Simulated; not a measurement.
# Hf2Si: candidate structures, part 4 of 4

Which of 2 starting structures gives the lowest energy for Hf2Si? Each is relaxed alike.

DFT PBE, scalar-relativistic, plane waves, PAW. Earlier steps stand in the parts before.

### 7 Relaxing cell and atoms (candidate B)

File input.yaml:

```yaml
crystal:
  lattice:
    - [0.0, 3.1519558285, 3.1519558285]
    - [3.1519558285, 0.0, 3.1519558285]
    - [3.1519558285, 3.1519558285, 0.0]
  atoms:
    - { symbol: Hf, position: [0.25, 0.25, 0.25] }
    - { symbol: Hf, position: [0.75, 0.75, 0.75] }
    - { symbol: Si, position: [0.0, 0.0, 0.0] }
basis:
  ecutwfc: 420
kpoints:
  mp_grid: { grid: [12, 12, 12] }
hamiltonian:
  xc: pbe
scf:
  occupations: { method: gaussian, width: 0.1 }
output:
  forces: true
  stress: true
  eigenvalues: true
relax:
  adjacent_minimum: "off"
  f_tol: 0.01
  max_steps: 80
  cell: { stress_tol: 0.05 }
```

Started as:

```console
$ dft run input.yaml --threads 1 --pin off --max-ram 2560MiB --backend cpu --events-out ev --progress --plain --runs-dir out
```

The program printed:

```text
Warning: RAYON_NUM_THREADS=1 ignored (pool sized by the plan → 1); use --threads N
Engine: dft, aarch64-unknown-linux-gnu
Pseudopotentials: kind: paw
Pseudopotential: Hf, paw, valence charge 26, recommended cutoff 420 eV (normal), Hf.paw
Pseudopotential: Si, paw, valence charge 4, recommended cutoff 420 eV (normal), Si.paw
Functional definition: PBE
  parameter kappa = 0.804
  parameter beta = 0.06672455060314922
  exchange = pbe_x(kappa = kappa, mu = beta*pi^2/3)
  correlation = pbe_c(beta = beta)
Crystal: 3 atoms, lattice volume = 62.628 Å³
Basis set: ecut = 420 eV, 1243 PW (Γ), exchange–correlation on 60×60×60 points (8 copies of the dense FFT grid, shifted against one another)
Bands: 34, of which v1, the nominal top of the filled ones, is band 28 counted from 1 (27 counted from 0)
Symmetry: 48 space group operations
Space group: Fm-3m (ITA 225), of the structure as read, at distance tolerance 4.0e-5 Å
k-points: 72 of 1728
Non-local potential: Hf, projectors of the file, l = 0: 3, l = 1: 2, l = 2: 2, l = 3: 3
Non-local potential: Si, projectors of the file, l = 0: 2, l = 1: 2, l = 2: 2
PAW form: soft (Blöchl's): semilocal exchange-correlation on the pseudo side does not see the compensation charge
PAW one-centre angular grid: Hf, 590 points (default); XC on 64 Gauss nodes
PAW one-centre angular grid: Si, 110 points (default); XC on 64 Gauss nodes
Initial density: superposition of atomic densities (neutral atoms: chi_scale 0, normalization atom), corrected by the library's trained network
Initial wavefunctions: pseudopotential atomic-orbital guess
Functional: x = pbe(κ = 0.804, μ = 0.2195149727645171), c = pbe(β = 0.06672455060314922)
SCF iter   1: F=—  HF=-32079.343653 eV  |F-HF|=—  |Δ(HF+E_count)|=         —  Δρ=3.30e-3  dr2=1.06e-2  ethr=1.77e-3  ⟨swp⟩=5.2  Hψ=8539  notcnv=0
preconditioner: auto → Kerker (q_TF=auto, 2.678 Å⁻¹)  [metal: Δε(μ)=0.020 eV  Ē_g=16.466 eV  σ=0.100 eV  W_gap=0.11  n_scr=14 (ndim 8)  ℏωp=33.8 eV  f_vac=0.000  D(μ)=3.22/eV (n_scr^D=26)]
SCF iter   2: F=—  HF=-32079.342944 eV  |F-HF|=—  |Δ(HF+E_count)|=   7.09e-4  Δρ=2.19e-3  dr2=5.02e-3  ethr=1.90e-5  ⟨swp⟩=2.0  Hψ=3251  notcnv=0
SCF iter   3: F=—  HF=-32079.342130 eV  |F-HF|=—  |Δ(HF+E_count)|=   8.13e-4  Δρ=4.37e-4  dr2=2.70e-4  ethr=8.97e-6  ⟨swp⟩=2.1  Hψ=2876  notcnv=0
SCF iter   4: F=—  HF=-32079.341959 eV  |F-HF|=—  |Δ(HF+E_count)|=   1.71e-4  Δρ=3.93e-4  dr2=1.45e-4  ethr=4.82e-7  ⟨swp⟩=2.0  Hψ=4298  notcnv=0
SCF iter   5: F=—  HF=-32079.341913 eV  |F-HF|=—  |Δ(HF+E_count)|=   4.62e-5  Δρ=1.49e-4  dr2=1.29e-5  ethr=2.60e-7  ⟨swp⟩=2.6  Hψ=4344  notcnv=0
SCF iter   6: F=—  HF=-32079.341907 eV  |F-HF|=—  |Δ(HF+E_count)|=   6.09e-6  Δρ=5.76e-5  dr2=2.70e-6  ethr=2.31e-8  ⟨swp⟩=2.0  Hψ=4288  notcnv=0
SCF iter   7: F=—  HF=-32079.341907 eV  |F-HF|=—  |Δ(HF+E_count)|=   2.99e-7  Δρ=1.37e-5  dr2=1.07e-7  ethr=4.82e-9  ⟨swp⟩=2.0  Hψ=3756  notcnv=0
SCF iter   8: F=-32079.341907 eV  HF=-32079.341907 eV  |F-HF|=1.58e-8  |Δ(HF+E_count)|=   8.10e-8  Δρ=3.02e-6  dr2=6.41e-9  ethr=1.79e-10  ⟨swp⟩=7.8  Hψ=10182  notcnv=0
SCF 1 converged in 8 iterations: F = -32079.341907 eV  dr2 = 6.41e-9
relax step   1: F+E_penalty+E_count = -32079.34190724 eV  Δ(F+E_penalty+E_count) = +0.000e0 eV  max|allowed force component| = 3.855e-18 eV/Å  Δτ_max = 0.0000 Å  P = -0.137 GPa  Ω = 62.628 Å³  (8 SCF iters, dr2 threshold 1.00e-7 eV, accepted)
Crystal: 3 atoms, lattice volume = 62.448 Å³
Initial density: handed on by an earlier stage of this run
Initial wavefunctions: those handed on with the density
iter 1 solved again at ethr=2.96e-8 eV; its pass at ethr=3.10e-3 eV (dr2=1.66e-5 eV) is discarded
SCF iter   1: F=—  HF=-32079.341931 eV  |F-HF|=—  |Δ(HF+E_count)|=         —  Δρ=1.23e-4  dr2=1.56e-5  ethr=2.96e-8  ⟨swp⟩=2.0  Hψ=11107  notcnv=0
preconditioner: auto → Kerker (q_TF=auto, 2.679 Å⁻¹)  [metal: Δε(μ)=0.016 eV  Ē_g=16.461 eV  σ=0.100 eV  W_gap=0.09  n_scr=14 (ndim 8)  ℏωp=33.9 eV  f_vac=0.000  D(μ)=3.19/eV (n_scr^D=26)]
SCF iter   2: F=—  HF=-32079.341911 eV  |F-HF|=—  |Δ(HF+E_count)|=   1.93e-5  Δρ=7.08e-5  dr2=6.69e-6  ethr=2.79e-8  ⟨swp⟩=2.1  Hψ=3013  notcnv=0
SCF iter   3: F=—  HF=-32079.341910 eV  |F-HF|=—  |Δ(HF+E_count)|=   1.08e-6  Δρ=3.07e-5  dr2=1.30e-6  ethr=1.19e-8  ⟨swp⟩=2.0  Hψ=3805  notcnv=0
SCF iter   4: F=—  HF=-32079.341910 eV  |F-HF|=—  |Δ(HF+E_count)|=   7.61e-7  Δρ=2.09e-5  dr2=4.57e-7  ethr=2.33e-9  ⟨swp⟩=2.0  Hψ=4471  notcnv=0
SCF iter   5: F=-32079.341909 eV  HF=-32079.341909 eV  |F-HF|=4.33e-9  |Δ(HF+E_count)|=   1.61e-7  Δρ=4.73e-6  dr2=2.17e-8  ethr=8.33e-11  ⟨swp⟩=3.4  Hψ=9874  notcnv=0
SCF 2 converged in 5 iterations: F = -32079.341909 eV  dr2 = 2.17e-8
relax step   2: F+E_penalty+E_count = -32079.34190945 eV  Δ(F+E_penalty+E_count) = -2.209e-6 eV  max|allowed force component| = 7.016e-17 eV/Å  Δτ_max = 0.0000 Å  P = +0.206 GPa  Ω = 62.448 Å³  energy of the carried Pulay correction = +4.077e-5 eV  (5 SCF iters, dr2 threshold 4.66e-8 eV, rejected (line search))
Crystal: 3 atoms, lattice volume = 62.556 Å³
iter 1 solved again at ethr=1.04e-8 eV; its pass at ethr=3.10e-3 eV (dr2=5.85e-6 eV) is discarded
SCF iter   1: F=—  HF=-32079.341972 eV  |F-HF|=—  |Δ(HF+E_count)|=         —  Δρ=7.35e-5  dr2=5.61e-6  ethr=1.04e-8  ⟨swp⟩=2.0  Hψ=11114  notcnv=0
preconditioner: auto → Kerker (q_TF=auto, 2.678 Å⁻¹)  [metal: Δε(μ)=0.016 eV  Ē_g=16.463 eV  σ=0.100 eV  W_gap=0.09  n_scr=14 (ndim 8)  ℏωp=33.9 eV  f_vac=0.000  D(μ)=3.20/eV (n_scr^D=26)]
SCF iter   2: F=—  HF=-32079.341956 eV  |F-HF|=—  |Δ(HF+E_count)|=   1.54e-5  Δρ=4.10e-5  dr2=2.26e-6  ethr=1.00e-8  ⟨swp⟩=3.0  Hψ=4746  notcnv=0
SCF iter   3: F=—  HF=-32079.341955 eV  |F-HF|=—  |Δ(HF+E_count)|=   1.57e-6  Δρ=2.01e-5  dr2=5.79e-7  ethr=4.04e-9  ⟨swp⟩=2.0  Hψ=3794  notcnv=0
SCF iter   4: F=—  HF=-32079.341954 eV  |F-HF|=—  |Δ(HF+E_count)|=   2.33e-7  Δρ=1.19e-5  dr2=1.52e-7  ethr=1.03e-9  ⟨swp⟩=2.0  Hψ=4460  notcnv=0
SCF iter   5: F=—  HF=-32079.341954 eV  |F-HF|=—  |Δ(HF+E_count)|=   5.47e-8  Δρ=3.06e-6  dr2=9.45e-9  ethr=2.72e-10  ⟨swp⟩=2.9  Hψ=4212  notcnv=0
SCF iter   6: F=—  HF=-32079.341954 eV  |F-HF|=—  |Δ(HF+E_count)|=   1.30e-9  Δρ=9.39e-7  dr2=9.89e-10  ethr=1.69e-11  ⟨swp⟩=2.0  Hψ=4472  notcnv=0
SCF iter   7: F=—  HF=-32079.341954 eV  |F-HF|=—  |Δ(HF+E_count)|=  1.35e-10  Δρ=3.69e-7  dr2=8.10e-11  ethr=1.77e-12  ⟨swp⟩=2.0  Hψ=4450  notcnv=0
SCF iter   8: F=-32079.341954 eV  HF=-32079.341954 eV  |F-HF|=2.18e-11  |Δ(HF+E_count)|=  2.18e-11  Δρ=5.18e-8  dr2=1.37e-12  ethr=1.00e-12  ⟨swp⟩=5.9  Hψ=11628  notcnv=0
SCF 3 converged in 8 iterations: F = -32079.341954 eV  dr2 = 1.37e-12
relax step   3: F+E_penalty+E_count = -32079.34195435 eV  Δ(F+E_penalty+E_count) = -4.711e-5 eV  max|allowed force component| = 6.476e-17 eV/Å  Δτ_max = 0.0000 Å  P = -0.000 GPa  Ω = 62.556 Å³  energy of the carried Pulay correction = +1.628e-5 eV  (8 SCF iters, accepted)
Initial wavefunctions: pseudopotential atomic-orbital guess (no wavefunctions were taken with the density)
iter 1 solved again at ethr=3.03e-8 eV; its pass at ethr=3.10e-3 eV (dr2=1.70e-5 eV) is discarded
SCF iter   1: F=—  HF=-32079.341955 eV  |F-HF|=—  |Δ(HF+E_count)|=         —  Δρ=1.46e-6  dr2=6.89e-10  ethr=3.03e-8  ⟨swp⟩=3.6  Hψ=15670  notcnv=0
eigensolver tolerance schedule: the retry pair's looser diagonalisation over-reported the residual by 24674.38 of it (diagonalisation noise at 0.32 of the residual, at the tolerance the schedule requests for it); recorded, not acted on — ethr = c·dr2/N_el stays at c = 1.0e-1
preconditioner: auto → Kerker (q_TF=auto, 2.678 Å⁻¹)  [metal: Δε(μ)=0.017 eV  Ē_g=16.462 eV  σ=0.100 eV  W_gap=0.09  n_scr=14 (ndim 8)  ℏωp=33.9 eV  f_vac=0.000  D(μ)=3.19/eV (n_scr^D=26)]
SCF iter   2: F=—  HF=-32079.341939 eV  |F-HF|=—  |Δ(HF+E_count)|=   1.60e-5  Δρ=1.01e-6  dr2=4.45e-10  ethr=1.23e-12  ⟨swp⟩=3.7  Hψ=6943  notcnv=0
SCF iter   3: F=—  HF=-32079.341939 eV  |F-HF|=—  |Δ(HF+E_count)|=  1.27e-10  Δρ=6.18e-7  dr2=1.37e-10  ethr=1.00e-12  ⟨swp⟩=2.0  Hψ=3894  notcnv=0
SCF iter   4: F=-32079.341939 eV  HF=-32079.341939 eV  |F-HF|=3.64e-12  |Δ(HF+E_count)|=  2.91e-11  Δρ=1.21e-7  dr2=4.54e-12  ethr=1.00e-12  ⟨swp⟩=5.2  Hψ=12640  notcnv=0
SCF 4 converged in 4 iterations: F = -32079.341939 eV  dr2 = 4.54e-12
relax step   4: F+E_penalty+E_count = -32079.34193908 eV  Δ(F+E_penalty+E_count) = +1.527e-5 eV  max|allowed force component| = 6.862e-17 eV/Å  Δτ_max = 0.0000 Å  P = -0.000 GPa  Ω = 62.556 Å³  stress off target by 3.70e-4 GPa  SCF on the basis re-selected at this cell (its energy is not comparable with the rows above)  (4 SCF iters)
basis re-selected at this cell: Δ(F+E_penalty+E_count) = +1.527e-5 eV, ΔP = -0.000 GPa vs the last step (what re-selecting the basis moved, of the pressure what is left beyond the Pulay correction that the steps carried, after the strain that the cell walked since its last selection, with what the two solves' SCF thresholds leave and, on support functions, any second-order correction that the steps lacked; it is no measure of the basis error at this ecutwfc). This SCF's stress stands 3.70e-4 GPa from its target on what of the cell is left free (relax.cell.stress_tol is 5.00e-2 GPa) and its largest allowed force component is 6.86e-17 eV/Å (relax.f_tol is 1.00e-2 eV/Å): within both
SCF converged after 4 iterations
Free energy (F): -32079.341939 eV
Harris-Foulkes:  -32079.341939 eV  (|F-HF|=3.64e-12)
Internal energy: -32079.325966 eV  (E = F + TS)
E sigma→0 (E₀):  -32079.333952 eV
Entropy (-TS):   -0.015973 eV (-5.324 meV/atom)
Fermi energy:    16.215779 eV
--- Per-component energies (eV) ---
  E_band       = -75.653056
  E_kinetic    = 890.036976
  E_local      = -11737.464457  (includes V_loc(G=0)·N_el)
  E_nonlocal   = -2463.117748
  E_hartree    = 5484.906263
  E_xc         = -655.683739
  E_vxc        = -579.821727  (∫ρ·V_xc dr)
  E_paw        = -14367.257430  (= ΣΔE_a)
  E_vpaw       = 2844.901093  (= ΣTr[D̂ρ^β])
  E_aug_tail   = 0.000003  (compensation charges beyond the density's cutoff)
  E_ewald      = -9230.745835
  E_smearing   = -0.015973  (= −TS)
  E_closure    = -0.000000  (closes the sum)
  Σ components = -32079.341939   (vs F -32079.341939, Δ=0.00e0)
--- Forces (eV/Å), atoms counted from 1 ---
  atom   1  Hf     0.00000000     0.00000000     0.00000000
  atom   2  Hf    -0.00000000    -0.00000000    -0.00000000
  atom   3  Si     0.00000000    -0.00000000     0.00000000
  max |Σ_I F_I| component: 4.63e-18 eV/Å
--- Stress (GPa, compression-positive) ---
       -0.000370      -0.000000      -0.000000
       -0.000000      -0.000370      -0.000000
       -0.000000      -0.000000      -0.000370
  P = ⅓ Tr σ = -0.0004 GPa (-0.004 kbar)
--- Band table (eV; the first three rows and the last of 72) ---
  k-point 0: bands = ["-45.6435", "-45.5773", "-14.4785", "-14.4785", "-14.4785", "-14.1280", "-14.1280", "-14.1280", "4.3285", "4.3908", "4.3908", "4.3908", "4.3963", "4.4045", "4.4045", "4.4045", "4.4215", "4.4215", "4.4215", "4.4227", "4.4227", "4.4227", "6.4842", "12.7772", "12.7772", "12.7772", "14.6489", "14.6489", "17.7210", "20.3576", "20.3576", "20.3576", "22.1601", "22.1601"]
  k-point 1: bands = ["-45.6424", "-45.5784", "-14.4742", "-14.4731", "-14.4731", "-14.1361", "-14.1345", "-14.1345", "4.3314", "4.3910", "4.3910", "4.3914", "4.3959", "4.4047", "4.4048", "4.4048", "4.4202", "4.4202", "4.4210", "4.4222", "4.4228", "4.4228", "6.5648", "12.6802", "12.8295", "12.8295", "14.7110", "14.7110", "17.9835", "19.9466", "20.1377", "20.1377", "21.6139", "21.6212"]
  k-point 2: bands = ["-45.6390", "-45.5817", "-14.4612", "-14.4569", "-14.4569", "-14.1594", "-14.1533", "-14.1533", "4.3389", "4.3916", "4.3916", "4.3929", "4.3945", "4.4049", "4.4057", "4.4057", "4.4172", "4.4172", "4.4195", "4.4206", "4.4222", "4.4222", "6.7968", "12.4474", "12.9790", "12.9790", "14.8966", "14.8966", "18.6341", "19.1776", "19.6070", "19.6070", "20.4731", "20.8038"]
  k-point 71: bands = ["-45.6100", "-45.6100", "-14.5793", "-14.5667", "-14.3159", "-14.3159", "-14.0662", "-14.0618", "4.3742", "4.3766", "4.3810", "4.3810", "4.3886", "4.3920", "4.3920", "4.3952", "4.4147", "4.4166", "4.4244", "4.4244", "4.4463", "4.4475", "8.4942", "12.1828", "12.1828", "14.4690", "14.5952", "16.1691", "16.1691", "18.0624", "18.0624", "18.1062", "19.0500", "20.0532"]
--- Relaxed structure (3 steps of the walk, 2 accepted, 1 SCFs on fresh bases) ---
  F+E_penalty+E_count = -32079.34193908 eV   max|allowed force component| = 6.862e-17 eV/Å   (the final SCF, on the basis selected at the relaxed cell)
  cell:  # Å, volume = 62.5562 Å³
    - [4.331066227961251e-34, 3.150746475240268, 3.150746475240268]
    - [3.150746475240268, 5.6049092361851485e-34, 3.150746475240268]
    - [3.150746475240268, 3.150746475240268, 2.2929174148030154e-34]
  atoms:
    - { symbol: Hf, position: [0.25000000000000006, 0.25000000000000006, 0.25000000000000006] }
    - { symbol: Hf, position: [0.7500000000000001, 0.7500000000000001, 0.7500000000000001] }
    - { symbol: Si, position: [-1.2799343745695806e-35, 9.378229333481855e-36, 2.9659603339223097e-35] }
```

Run time: 33 s. Hardware: 1 thread of Arm Neoverse V2, shared host; peak memory 0.42 GiB.

Relaxation path:

```csv
step,energy from step 1 (eV/cell),largest force component (eV/Å),pressure (GPa),volume (Å³)
1,0.0000,0.0000,-0.14,62.63
2,0.0000,0.0000,0.21,62.45
3,0.0000,0.0000,0.00,62.56
4,0.0000,0.0000,0.00,62.56
```

Step 1 is the start. Step 4 repeats the geometry before it on a plane-wave basis chosen anew for that cell, so its energy need not be comparable with the rows above. Step 2 was tried and not accepted.

Lengths and angles in the start's conventional setting:

|  | before | after | change |
| --- | --- | --- | --- |
| a (Å) | 6.304 | 6.301 | 0.0 % |
| b (Å) | 6.304 | 6.301 | 0.0 % |
| c (Å) | 6.304 | 6.301 | 0.0 % |
| volume (Å³/atom) | 20.88 | 20.85 | -0.1 % |
| shortest distance (Å) | 2.730 | 2.729 | 0.0 % |
| space group (0.01 Å) | Fm-3m | Fm-3m | same |

The run keeps the 48 symmetry operations of the start, so it could not have lowered the symmetry.

### 8 A further run, with the input changed

File input.yaml:

```yaml
crystal:
  lattice:
    - [0.0, 3.1507464752, 3.1507464752]
    - [3.1507464752, 0.0, 3.1507464752]
    - [3.1507464752, 3.1507464752, 0.0]
  atoms:
    - { symbol: Hf, position: [0.25, 0.25, 0.25] }
    - { symbol: Hf, position: [0.75, 0.75, 0.75] }
    - { symbol: Si, position: [0.0, 0.0, 0.0] }
basis:
  ecutwfc: 420
kpoints:
  mp_grid: { grid: [12, 12, 12] }
hamiltonian:
  xc: pbe
  pseudopotentials: { kind: nc }
scf:
  occupations: { method: gaussian, width: 0.1 }
  max_iter: 60
output:
  forces: true
  eigenvalues: true
  stress: true
magnetization:
  spin_polarized: true
  spin_orbit: true
```

Started as:

```console
$ dft run input.yaml --threads 1 --pin off --max-ram 2560MiB --backend cpu --events-out ev --progress --plain --runs-dir out
```

The program printed:

```text
Error: 2 input errors — fix all and re-run
  1. inconsistent input (magnetization.spin_orbit, magnetization.noncollinear): true requires noncollinear: true — spin–orbit coupling acts on 2-spinor wavefunctions; set both flags
  2. inconsistent input (magnetization.spin_orbit, hamiltonian.pseudopotentials.kind): true requires a fully-relativistic hamiltonian.pseudopotentials.kind (nc_fr or paw_fr), or kind: all_electron without datasets and paw, which then solves Dirac's equation on LAPW. paw_fr resolves this project's PAW files (source: dft) by j as it reads them
```

It took 0.02 s on 1 thread of Arm Neoverse V2, shared host; peak memory 0.03 GiB.

### 9 What went wrong

The run ended at the input check. The line that matters: «2 input errors — fix all and re-run 1. inconsistent input (magnetization.spin_orbit, magnetization.noncollinear): true requires noncollinear: true — spin–orbit coupling acts on 2-spinor wavefunctions; set both flags»

Look at the input: magnetization.spin_orbit is true. Spin-orbit coupling was asked of a set-up that can't carry it.

The cure: delete magnetization.spin_orbit (the default then holds).

### 10 What came out

This closing draws on all 4 parts.

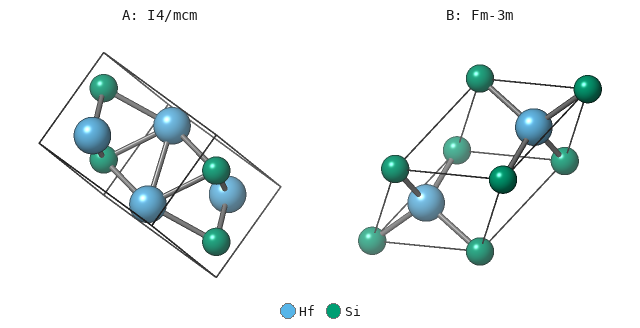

The relaxed structures, one cell each, at one scale.

Formation energies count from the elements, computed with the same settings in runs not shown here.

```
candidate                                                              start  space group at the end  atoms  volume (Å³/atom)  energy above the lowest (meV/atom)  gap on the mesh (eV)  formation energy (eV/atom)
        A  structure listed in a database for this formula (I4/mcm, No. 140)                  I4/mcm      6             18.76                                 0.0                  0.00                      -0.740
        B                                     fluorite type (Fm-3m, No. 225)                   Fm-3m      3             20.85                               472.4                  0.00                      -0.267
```

**Reading.** The lowest is A, in I4/mcm; B follows 472 meV/atom higher. Other structures, not tried here, may lie lower. With -0.74 eV/atom the lowest lies under the elements, which doesn't yet make it stable against other compounds of them. The runs treat Hf without spin-orbit coupling.
